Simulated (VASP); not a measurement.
# Re (Rhenium): pressure against volume scale, fitted and tested on a withheld row

System: Re (Rhenium), 2 Re in the cell, space group P6_3/mmc. From the study “Re (Rhenium) with r2SCAN: from relaxation to properties”.

Method: r2SCAN; plane waves and PAW (Re) (VASP 6.6.1). Settings shared by all rows: PAW datasets (Re), PAW release PBE 64, 8×8×5 k-mesh, ENCUT 400 eV, ISMEAR 1, SIGMA 0.2 eV. The k-sampling is coarse for a metal, so the Fermi level, pressures and the shape of the cell carry errors. All values are for a static lattice at zero temperature.

Computed values, one withheld:

| volume scale | pressure (GPa) |
| --- | --- |
| 0.94 | 27.97 |
| 0.96 | 17.56 |
| 0.98 | 8.28 |
| 1 | -0.04 |
| 1.02 | -7.49 |
| 1.04 | -14.19 |
| 1.06 | ? |

Choose a law, fit it, and give the withheld pressure (volume scale = 1.06).

**Law.** The bulk modulus is B = −dP/d ln V, and it changes with volume, so the pressure is fitted as a parabola in u = ln(V/1). In symbols, P = c0 + c1 u + c2 u², with pressure in GPa.

**Fit.** Least squares on 6 rows gives c0 = -0.066902, c1 = -395.432 and c2 = 923.272.

| volume scale | u | computed | fit | computed − fit |
| --- | --- | --- | --- | --- |
| 0.94 | -0.061875 | 27.97 | 27.935 | 0.035 |
| 0.96 | -0.040822 | 17.56 | 17.614 | -0.054 |
| 0.98 | -0.020203 | 8.28 | 8.299 | -0.019 |
| 1 | 0 | -0.04 | -0.067 | 0.027 |
| 1.02 | 0.019803 | -7.49 | -7.535 | 0.045 |
| 1.04 | 0.039221 | -14.19 | -14.156 | -0.034 |

At V = 1, where u = 0, the slope gives B = −dP/d ln V = 395 GPa. The fit crosses zero pressure at u = -1.7e-4, V = 0.9998.

Shape and fractional positions are held, so this modulus can lie above that of a cell free to relax.

**Prediction.** At volume scale = 1.06, u = 0.058269, so the law predicts -19.974 GPa. The computed value is -20.19 GPa, 0.216 below the prediction (1.1 % of it). The row lies beyond the fitted rows, so this is an extrapolation. The miss is 5.8 times the rms residual of the fit, 0.037.

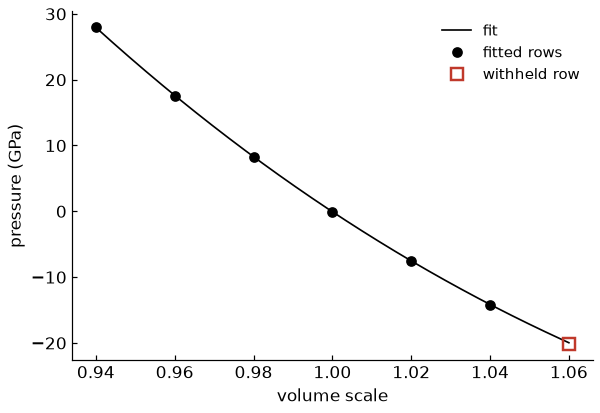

The rows, the fitted law and the withheld row.

Measured cost of this study's runs, whether or not they are used above (VASP, SCF, r2SCAN, Re, 2 atoms, k-mesh 8×8×5, cutoff 400 eV): 7 runs, 29 to 38 s each, on 2 MPI ranks of AMD EPYC 7R43 (Zen 3), shared host.

[Hosts, paths, dates, database ids (printed as entryN), source tags and the programs' standing remarks are cut or masked in the printed files.]

[A measured line is paired with the nearest computed mode of its activity, which favours agreement.]

[In band tables of VASP the shares of atoms and orbitals are scaled to a sum of 1 inside the atoms' spheres.]
